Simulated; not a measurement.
# B_i (void) (+1) in a 72-atom cell of AlN (P6_3mc)

Aim: the structure, spin and electronic states of B_i (void) in AlN (P6_3mc) with charge +1. The model is a cell of 72 host atoms with 1 B put in.

Calculated with an electronic-structure code; plane-wave PAW DFT, r2SCAN; relaxation and single points of a defect supercell at fixed charge in a uniform background.

### 1. The starting structure

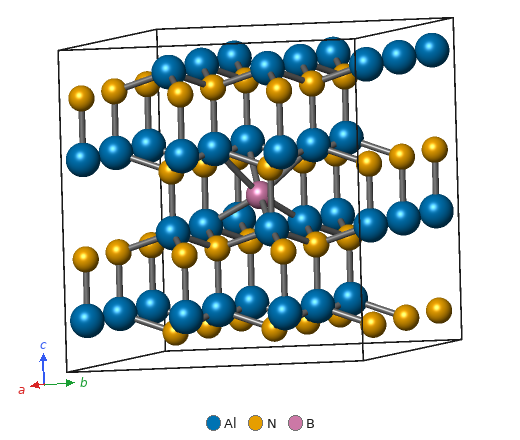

The cell as given, slightly off an axis (aluminium blue, nitrogen orange, boron pink). Bonds to atoms that aren't drawn are left out.

The cell holds 73 atoms: 36 Al, 36 N and 1 B. Cell: a = 9.320 Å, b = 9.320 Å, c = 9.956 Å, α = 90.0°, β = 90.0°, γ = 120.0°. It derives from AlN (space group P6_3mc). Nearest the centre at fractional (0.667, 0.667, 0.345): B73 at 0.00 Å, Al65 at 2.03 Å, N67 at 2.03 Å, Al41 at 2.03 Å, N43 at 2.03 Å, N35 at 2.03 Å, Al33 at 2.03 Å, Al66 at 2.36 Å. The cell carries charge +1.

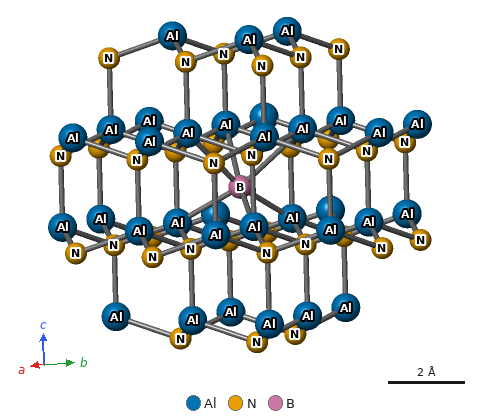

The atoms within 5 Å of the centre.

Coordinates:

```xyz
73
Lattice="9.3196 0.0000 0.0000 -4.6598 8.0710 0.0000 0.0000 0.0000 9.9565" Properties=species:S:1:pos:R:3 pbc="T T T"
Al    1.5533    0.8968    2.4852
Al    0.0000    1.7936    4.9743
N     1.5533    0.8968    4.3848
N     0.0000    1.7936    1.8957
Al    1.5533    0.8968    7.4634
Al    0.0000    1.7936    9.9525
N     1.5533    0.8968    9.3631
N     0.0000    1.7936    6.8739
Al    0.0000    3.5871    2.4852
Al   -1.5533    4.4839    4.9743
N     0.0000    3.5871    4.3848
N    -1.5533    4.4839    1.8957
Al    0.0000    3.5871    7.4634
Al   -1.5533    4.4839    9.9525
N     0.0000    3.5871    9.3631
N    -1.5533    4.4839    6.8739
Al   -1.5533    6.2774    2.4852
Al   -3.1065    7.1742    4.9743
N    -1.5533    6.2774    4.3848
N    -3.1065    7.1742    1.8957
Al   -1.5533    6.2774    7.4634
Al   -3.1065    7.1742    9.9525
N    -1.5533    6.2774    9.3631
N    -3.1065    7.1742    6.8739
Al    4.6598    0.8968    2.4852
Al    3.1065    1.7936    4.9743
N     4.6598    0.8968    4.3848
N     3.1065    1.7936    1.8957
Al    4.6598    0.8968    7.4634
Al    3.1065    1.7936    9.9525
N     4.6598    0.8968    9.3631
N     3.1065    1.7936    6.8739
Al    3.1065    3.5871    2.4852
Al    1.5533    4.4839    4.9743
N     3.1065    3.5871    4.3848
N     1.5533    4.4839    1.8957
Al    3.1065    3.5871    7.4634
Al    1.5533    4.4839    9.9525
N     3.1065    3.5871    9.3631
N     1.5533    4.4839    6.8739
Al    1.5533    6.2774    2.4852
Al    0.0000    7.1742    4.9743
N     1.5533    6.2774    4.3848
N     0.0000    7.1742    1.8957
Al    1.5533    6.2774    7.4634
Al    0.0000    7.1742    9.9525
N     1.5533    6.2774    9.3631
N     0.0000    7.1742    6.8739
Al    7.7663    0.8968    2.4852
Al    6.2130    1.7936    4.9743
N     7.7663    0.8968    4.3848
N     6.2130    1.7936    1.8957
Al    7.7663    0.8968    7.4634
Al    6.2130    1.7936    9.9525
N     7.7663    0.8968    9.3631
N     6.2130    1.7936    6.8739
Al    6.2130    3.5871    2.4852
Al    4.6598    4.4839    4.9743
N     6.2130    3.5871    4.3848
N     4.6598    4.4839    1.8957
Al    6.2130    3.5871    7.4634
Al    4.6598    4.4839    9.9525
N     6.2130    3.5871    9.3631
N     4.6598    4.4839    6.8739
Al    4.6598    6.2774    2.4852
Al    3.1065    7.1742    4.9743
N     4.6598    6.2774    4.3848
N     3.1065    7.1742    1.8957
Al    4.6598    6.2774    7.4634
Al    3.1065    7.1742    9.9525
N     4.6598    6.2774    9.3631
N     3.1065    7.1742    6.8739
B     3.1065    5.3807    3.4350
```

Screening for the image-charge correction: ε∞ = (4.49, 4.49, 4.72), ε0 = (8.15, 8.15, 9.65), computed on the host (DFPT, PBEsol, on the r2SCAN cell), and a cell off the functional's own equilibrium shifts the ionic part.

The cell's shortest repeat is 9.3 Å.

### 2. Relaxation, r2SCAN

Random displacements of about 0.05 Å break the site symmetry at the start, so that the relaxation can reach a distorted minimum if there is one. Forces are taken at one point at (¼, ¼, ¼). The cell holds 1 electron fewer than the neutral one, with a uniform background that keeps it neutral on the whole.

qp1.relax/input.yaml

```yaml
crystal:
  lattice:
    - [3.10652185, 3.0e-08, 0.0]
    - [-1.55326095, 2.69032682, 0.0]
    - [0.0, 0.0, 4.97823886]
  atoms:
    - { symbol: Al, position: [0.66666667, 0.33333333, 0.49920333] }
    - { symbol: Al, position: [0.33333333, 0.66666667, 0.99920333] }
    - { symbol: "N", position: [0.66666667, 0.33333333, 0.88079667] }
    - { symbol: "N", position: [0.33333333, 0.66666667, 0.38079667] }
  supercell: [3, 3, 2]
  defects:
    - { interstitial: { symbol: B, position: [0.666667, 0.666667, 0.345] } }
total_charge: 1
basis:
  ecutwfc: 500
  xc_grid: 2
hamiltonian:
  xc: r2scan
  pseudopotentials: { kind: paw, paw: { folder: soft_1 } }
kpoints:
  mp_grid: { grid: [1, 1, 1], shift: [0.25, 0.25, 0.25] }
scf:
  occupations: { method: fixed }
  max_iter: 60
output:
  forces: true
  charged_corrections: { epsilon: [4.49, 4.49, 4.72], static_epsilon: [8.15, 8.15, 9.65] }
relax:
  f_tol: 0.02
  max_steps: 80
  random_displacement: { amplitude: 0.05, seed: 1224 }
checkpoint:
  write: "../qp1.relax.run"
  compress: false
  write_wavefunctions: true
  write_every: 100000
```

Command:

```sh
> dft run input.yaml --threads 4 --pin off --max-ram 7536MiB --backend cpu --events-out ev --progress --plain --runs-dir out
```

Numbers of over 12 decimals in the logs are rounded to 6 here.

Output:

```text
[... repeated set-up lines and file paths are left out, and long positions are rounded to six places ...]
Engine: dft, aarch64-unknown-linux-gnu
Pseudopotentials: kind: paw
Pseudopotential: Al, paw, valence charge 3, recommended cutoff 500 eV (meta_gga), soft_1/Al.paw
Pseudopotential: N, paw, valence charge 5, recommended cutoff 500 eV (meta_gga), soft_1/N.paw
Pseudopotential: B, paw, valence charge 3, recommended cutoff 500 eV (meta_gga), soft_1/B.paw
Functional definition: r2SCAN
  parameter k0 = 0.174
  parameter k1 = 0.065
  parameter a1 = 4.9479
  exchange = r2scan_x(k0 = k0, k1 = k1, a1 = a1)
  correlation = r2scan_c
Crystal: 73 atoms, lattice volume = 748.907 Å³
Basis set: ecut = 500 eV, 18913 PW (Γ), exchange–correlation on 144×144×150 points (8 copies of the dense FFT grid, shifted against one another)
Bands: 218, of which v1, the nominal top of the filled ones, is band 145 counted from 1 (144 counted from 0)
Symmetry: 1 space group operations
k-points: 1
Non-local potential: Al, projectors of the file, l = 0: 2, l = 1: 2, l = 2: 1
Non-local potential: N, projectors of the file, l = 0: 2, l = 1: 2, l = 2: 1
Non-local potential: B, projectors of the file, l = 0: 2, l = 1: 2, l = 2: 1
PAW form: soft (Blöchl's): semilocal exchange-correlation on the pseudo side does not see the compensation charge
PAW frozen core: Al, regenerated for the run's functional (the file was generated under x = pbe(κ = 0.804, μ = 0.219515), c = pbe(β = 0.066725))
PAW frozen core: N, regenerated for the run's functional (the file was generated under x = pbe(κ = 0.804, μ = 0.219515), c = pbe(β = 0.066725))
PAW frozen core: B, regenerated for the run's functional (the file was generated under x = pbe(κ = 0.804, μ = 0.219515), c = pbe(β = 0.066725))
PAW one-centre angular grid: Al, 302 points (default); XC on 160 Gauss nodes
PAW one-centre angular grid: N, 302 points (default); XC on 160 Gauss nodes
PAW one-centre angular grid: B, 302 points (default); XC on 223 of its mesh's 2233 points in the sphere
Initial density: superposition of atomic densities (chi_scale 0.1, normalization cell, long waves kept (reshape's long-wave potential 0.09 eV rms))
Initial wavefunctions: pseudopotential atomic-orbital guess
Functional: x = r2scan, c = r2scan; τ floored in thin density (d = 2e-4 eV/Å³)
SCF iter   1: F=—  HF=-33621.060975 eV  |F-HF|=—  |Δ(HF+E_count)|=         —  Δρ=1.37e-1  dr2=1.74e2  dr2_τ=1.97e1  ethr=3.10e-3  ⟨swp⟩=5.0  Hψ=709  notcnv=0  defer=71
preconditioner: auto → Resta (q_TF=auto, 2.329 Å⁻¹)  ε∞=3.3  [insulator: Δε(μ)=3.293 eV  Ē_g=15.175 eV  n_scr=156 (ndim 8)  ℏωp=23.1 eV  f_vac=0.000  ε∞_Penn≈3.3]
SCF iter   2: F=—  HF=-33577.965646 eV  |F-HF|=—  |Δ(HF+E_count)|=    4.31e1  Δρ=4.75e-2  dr2=1.21e1  dr2_τ=3.93e0  ethr=3.10e-3  ⟨swp⟩=4.0  Hψ=478  notcnv=0  defer=70
SCF iter   3: F=—  HF=-33581.601923 eV  |F-HF|=—  |Δ(HF+E_count)|=    3.64e0  Δρ=2.42e-2  dr2=2.95e0  dr2_τ=1.60e-1  ethr=3.10e-3  ⟨swp⟩=3.0  Hψ=372  notcnv=0  defer=70
SCF iter   4: F=—  HF=-33581.905359 eV  |F-HF|=—  |Δ(HF+E_count)|=   3.03e-1  Δρ=2.95e-3  dr2=5.83e-2  dr2_τ=8.95e-3  ethr=1.02e-3  ⟨swp⟩=3.0  Hψ=298  notcnv=0  defer=71
SCF iter   5: F=—  HF=-33581.901681 eV  |F-HF|=—  |Δ(HF+E_count)|=   3.68e-3  Δρ=1.03e-3  dr2=7.03e-3  dr2_τ=1.24e-3  ethr=2.01e-5  ⟨swp⟩=3.0  Hψ=299  notcnv=0  defer=71
SCF iter   6: F=—  HF=-33581.900686 eV  |F-HF|=—  |Δ(HF+E_count)|=   9.95e-4  Δρ=3.02e-4  dr2=6.07e-4  dr2_τ=8.67e-5  ethr=2.43e-6  ⟨swp⟩=2.0  Hψ=327  notcnv=0  defer=71
SCF iter   7: F=—  HF=-33581.900791 eV  |F-HF|=—  |Δ(HF+E_count)|=   1.05e-4  Δρ=7.06e-5  dr2=3.73e-5  dr2_τ=2.90e-6  ethr=2.09e-7  ⟨swp⟩=2.0  Hψ=260  notcnv=0  defer=71
SCF iter   8: F=-33581.900792 eV  HF=-33581.900797 eV  |F-HF|=4.07e-6  |Δ(HF+E_count)|=   5.49e-6  Δρ=2.76e-5  dr2=5.81e-6  dr2_τ=8.52e-7  ethr=3.45e-9  ⟨swp⟩=4.0  Hψ=589  notcnv=0
SCF 1 converged in 8 iterations: F = -33581.900792 eV  dr2 = 5.81e-6
  greatest PAW one-centre occupation: 0.810 electrons in one spin orbital (limit 2), on the N atom at site 66 (counted from 0), in its partial waves of l = 0
relax step   1: F+E_penalty+E_count = -33581.90079247 eV  Δ(F+E_penalty+E_count) = +0.000e0 eV  max|allowed force component| = 3.266e0 eV/Å  Δτ_max = 0.0000 Å  (8 SCF iters, dr2 threshold 1.00e-5 eV, accepted)
[... the SCF cycles and remarks between the steps are left out from here to the last step ...]
relax step   2: F+E_penalty+E_count = -33584.57287780 eV  Δ(F+E_penalty+E_count) = -2.672e0 eV  max|allowed force component| = 3.119e0 eV/Å  Δτ_max = 0.1037 Å  (6 SCF iters, dr2 threshold 1.00e-4 eV, accepted)
relax step   3: F+E_penalty+E_count = -33586.36821162 eV  Δ(F+E_penalty+E_count) = -1.795e0 eV  max|allowed force component| = 1.579e0 eV/Å  Δτ_max = 0.2000 Å  (6 SCF iters, dr2 threshold 1.00e-4 eV, accepted)
relax step   4: F+E_penalty+E_count = -33586.78607595 eV  Δ(F+E_penalty+E_count) = -4.179e-1 eV  max|allowed force component| = 4.742e-1 eV/Å  Δτ_max = 0.0785 Å  (5 SCF iters, dr2 threshold 1.00e-4 eV, accepted)
relax step   5: F+E_penalty+E_count = -33586.79089891 eV  Δ(F+E_penalty+E_count) = -4.823e-3 eV  max|allowed force component| = 3.304e-1 eV/Å  Δτ_max = 0.0496 Å  (5 SCF iters, dr2 threshold 2.03e-5 eV, accepted)
relax step   6: F+E_penalty+E_count = -33586.80463034 eV  Δ(F+E_penalty+E_count) = -1.373e-2 eV  max|allowed force component| = 8.582e-2 eV/Å  Δτ_max = 0.0222 Å  (5 SCF iters, dr2 threshold 9.85e-6 eV, accepted)
relax step   7: F+E_penalty+E_count = -33586.80515896 eV  Δ(F+E_penalty+E_count) = -5.286e-4 eV  max|allowed force component| = 9.262e-3 eV/Å  Δτ_max = 0.0029 Å  (4 SCF iters, dr2 threshold 4.97e-7 eV, accepted)
iter 1 solved again at ethr=1.19e-10 eV; its pass at ethr=3.10e-3 eV (dr2=3.46e-7 eV) is discarded
SCF iter   1: F=—  HF=-33586.805159 eV  |F-HF|=—  |Δ(HF+E_count)|=         —  Δρ=7.17e-6  dr2=3.46e-7  dr2_τ=4.02e-8  ethr=1.19e-10  ⟨swp⟩=1.0  Hψ=502  notcnv=0  defer=69
SCF iter   2: F=—  HF=-33586.805159 eV  |F-HF|=—  |Δ(HF+E_count)|=   5.13e-8  Δρ=4.04e-6  dr2=1.01e-7  dr2_τ=5.79e-9  ethr=1.19e-10  ⟨swp⟩=2.0  Hψ=258  notcnv=0  defer=69
SCF iter   3: F=-33586.805159 eV  HF=-33586.805159 eV  |F-HF|=2.37e-9  |Δ(HF+E_count)|=   4.21e-8  Δρ=1.53e-6  dr2=1.78e-8  dr2_τ=2.74e-9  ethr=3.45e-11  ⟨swp⟩=3.0  Hψ=512  notcnv=0
SCF 8 converged in 3 iterations: F = -33586.805159 eV  dr2 = 1.78e-8
relax step   8: F+E_penalty+E_count = -33586.80515907 eV  Δ(F+E_penalty+E_count) = -1.129e-7 eV  max|allowed force component| = 9.261e-3 eV/Å  Δτ_max = 0.0000 Å  (3 SCF iters, accepted)
NSCF: frozen V_eff on 1 k-points
the band table was solved once a step of the walk had ended and its energy, with any forces and stress, was formed, with the checks that follow a solve (1222 applications of the Hamiltonian). They found nothing against the state; [...]
iter 1 solved again at ethr=6.13e-12 eV; its pass at ethr=3.10e-3 eV (dr2=1.78e-8 eV) is discarded
SCF iter   1: F=—  HF=-33586.805159 eV  |F-HF|=—  |Δ(HF+E_count)|=         —  Δρ=1.53e-6  dr2=1.78e-8  dr2_τ=2.73e-9  ethr=6.13e-12  ⟨swp⟩=1.0  Hψ=606  notcnv=0
SCF iter   2: F=-33586.805159 eV  HF=-33586.805159 eV  |F-HF|=1.88e-9  |Δ(HF+E_count)|=   1.64e-9  Δρ=8.07e-7  dr2=4.81e-9  dr2_τ=3.37e-10  ethr=6.12e-12  ⟨swp⟩=3.0  Hψ=476  notcnv=0
SCF 9 converged in 2 iterations: F = -33586.805159 eV  dr2 = 4.81e-9
NSCF: frozen V_eff on 1 k-points
the band table was solved once a step of the walk had ended and its energy, with any forces and stress, was formed, with the checks that follow a solve (786 applications of the Hamiltonian). They found nothing against the state; [...]
SCF converged after 2 iterations
Free energy (F): -33586.805159 eV
Harris-Foulkes:  -33586.805159 eV  (|F-HF|=1.88e-9)
Internal energy: -33586.805159 eV  (E = F + TS)
E sigma→0 (E₀):  -33586.805159 eV
Fermi energy:    9.259057 eV
--- Per-component energies (eV) ---
  E_band       = 433.797772
  E_kinetic    = 5722.941880
  E_local      = -7637.418320  (includes V_loc(G=0)·N_el)
  E_nonlocal   = 1576.186362
  E_hartree    = 2854.138480
  E_xc         = -3492.162798
  E_vxc        = -4277.194948  (∫ρ·V_xc dr)
  E_paw        = -21857.797087  (= ΣΔE_a)
  E_vpaw       = -887.215975  (= ΣTr[D̂ρ^β])
  E_aug_tail   = 0.000398  (compensation charges beyond the density's cutoff)
  E_vtau       = 228.221450  (kinetic-family band-sum trace: ∫τ·v_τ [+ j·A + Jᵃ·Aᵃ] dr)
  E_ewald      = -10749.447408
  E_core_change = -3.246667  (= ΣΔE_core)
  E_smearing   = -0.000000  (= −TS)
  E_closure    = -0.000000  (closes the sum)
  E_deformation_potential = 17.422895  (in the stress; not in F)
  Σ components = -33586.805159   (vs F -33586.805159, Δ=0.00e0)
--- Forces (eV/Å), atoms counted from 1 ---
  atom   1  Al    -0.00330792     0.00110568     0.00426578
  atom   2  Al    -0.00196288    -0.00175663    -0.00084027
  [... 30 atoms left out ...]
  atom  33  Al    -0.00119708    -0.00338916    -0.00302192
  [... 1 atom left out ...]
  atom  35  N     -0.00069260    -0.00707995     0.00246099
  [... 5 atoms left out ...]
  atom  41  Al    -0.00528006     0.00506040     0.00172491
  [... 1 atom left out ...]
  atom  43  N     -0.00929928     0.00482452     0.00177401
  [... 16 atoms left out ...]
  atom  60  N      0.00452327    -0.00082221    -0.00039585
  [... 4 atoms left out ...]
  atom  65  Al     0.00060462     0.00148998    -0.00123861
  atom  66  Al    -0.00050357    -0.00030499     0.00361779
  atom  67  N      0.00506183     0.00482118     0.00339848
  atom  68  N      0.00204320    -0.00251216     0.00024097
  [... 4 atoms left out ...]
  atom  73  B      0.00033241     0.00036989    -0.00435414
  max |Σ_I F_I| component: 1.93e-2 eV/Å
--- Charged-cell corrections in eV (Makov–Payne, q = +1.000 e, ε = [8.150, 8.150, 9.650]) ---
  F (periodic)     = -33586.805159  (uncorrected; the corrections below are reported, never added to it)
  E_corr1          = +0.262777  (monopole, q²α_M/2ε̄L, of the cell on which ε is isotropic)
  F Makov-Payne    = -33586.542382  (F + E_corr1; no measured alignment; for a localised charge, not one spread in a band: unchecked)
  no potential alignment in this run, which stands beside a crystal: run the host's input off dft write-host-input, and read the two finished runs by dft place-levels (neither reads a slab, a wire or a sheet, whose cell leaves a vacuum)
--- Band table (eV) ---
  k-point 0: bands = ["-9.8385", "-8.6425", "-8.4745", "-8.3036", [... 210 left out ...] "17.9305", "17.9658", "18.1409", "18.2506"]
--- Relaxed structure (8 steps of the walk, 8 accepted, 0 SCFs on fresh bases) ---
  F+E_penalty+E_count = -33586.80515907 eV   max|allowed force component| = 9.261e-3 eV/Å
  atoms:
    - { symbol: Al, position: [0.222274, 0.111420, 0.247154] }
    - { symbol: Al, position: [0.111056, 0.222588, 0.498742] }
    [... 30 atoms left out ...]
    - { symbol: Al, position: [0.564116, 0.460986, 0.240760] }
    [... 1 atom left out ...]
    - { symbol: N, position: [0.566998, 0.466843, 0.442913] }
    [... 5 atoms left out ...]
    - { symbol: Al, position: [0.564124, 0.769386, 0.240687] }
    [... 1 atom left out ...]
    - { symbol: N, position: [0.566761, 0.766762, 0.442675] }
    [... 16 atoms left out ...]
    - { symbol: N, position: [0.783325, 0.550490, 0.180127] }
    [... 4 atoms left out ...]
    - { symbol: Al, position: [0.872672, 0.769614, 0.240747] }
    - { symbol: Al, position: [0.786124, 0.904771, 0.512561] }
    - { symbol: N, position: [0.866750, 0.766689, 0.442936] }
    - { symbol: N, position: [0.783322, 0.899112, 0.179804] }
    [... 4 atoms left out ...]
    - { symbol: B, position: [0.666904, 0.666714, 0.388988] }
```

Elapsed: 98 s, on 4 threads of Arm Neoverse V1, shared host; peak memory 1.6 GiB; 6.2 min of CPU time.

Step by step:

| step | energy less that of the first step (eV) | largest force component (eV/Å) |
| --- | --- | --- |
| 1 | 0.0000 | 3.2661 |
| 2 | -2.6721 | 3.1189 |
| 3 | -4.4674 | 1.5790 |
| 4 | -4.8853 | 0.4742 |
| 5 | -4.8901 | 0.3304 |
| 6 | -4.9038 | 0.0858 |
| 7 | -4.9044 | 0.0093 |
| 8 | -4.9044 | 0.0093 |

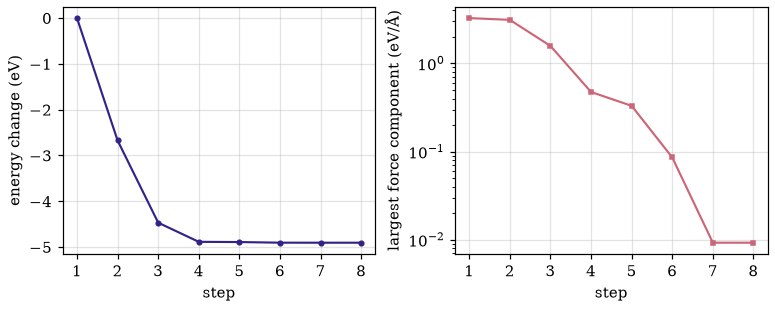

Energy and largest force along the relaxation.

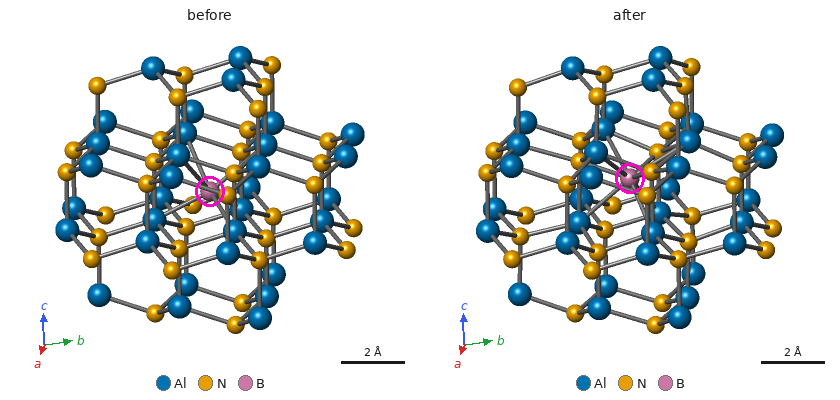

Before and after: the atoms that start within 5 Å of the centre. B73, which moves most, is ringed if it is among them.

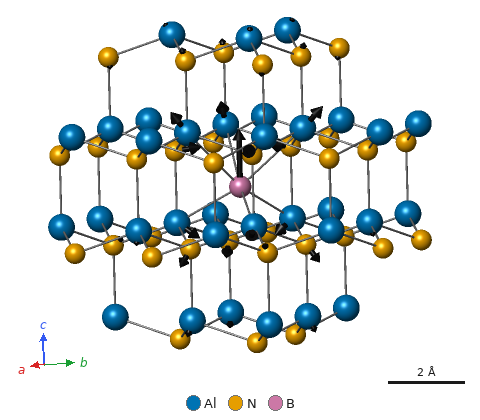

Displacements in the relaxation from the typed sites near the centre, exaggerated, the mean shift taken out; the longest in the cell stands for 0.44 Å.

The atoms that moved most (Å, from the sites as typed, ahead of the random displacement, the mean shift of all atoms taken out):

| atom | dx | dy | dz | length |
| --- | --- | --- | --- | --- |
| B73 | -0.001 | 0.001 | 0.439 | 0.439 |
| N67 | -0.158 | -0.089 | 0.026 | 0.183 |
| Al34 | -0.111 | -0.065 | 0.130 | 0.183 |
| N35 | -0.001 | 0.181 | 0.026 | 0.183 |
| Al66 | 0.001 | 0.128 | 0.130 | 0.183 |
| Al58 | 0.109 | -0.063 | 0.129 | 0.180 |
| N43 | 0.153 | -0.089 | 0.023 | 0.178 |
| Al41 | 0.116 | -0.068 | -0.088 | 0.160 |

The largest force component ends at 0.0093 eV/Å, within the tolerance of 0.02 eV/Å. The energy fell by 4.90 eV, counted from the randomly displaced start.

Neighbours of B73 at the end:

```
atom  distance (Å)
 N67         1.700
 N35         1.700
 N43         1.702
Al41         2.220
Al33         2.222
Al65         2.222
Al58         2.281
Al66         2.282
Al34         2.282
```

(Part 1 of 2 ends here.)

[Logs are printed without paths, hosts, clocks, repeated set-up lines and the standing remarks that a program may print on its own settings, such as how far it seeks lower states.]

[Hosts, paths, dates, database ids (printed as entryN), source tags and the programs' standing remarks are cut or masked in the printed files.]

[A defect's name tells the site on which it was built; relaxed atoms can leave that site.]

[For some hosts the program warned that the k-mesh of the response run may be too coarse for force constants and the static dielectric constant; such warnings are not shown here.]
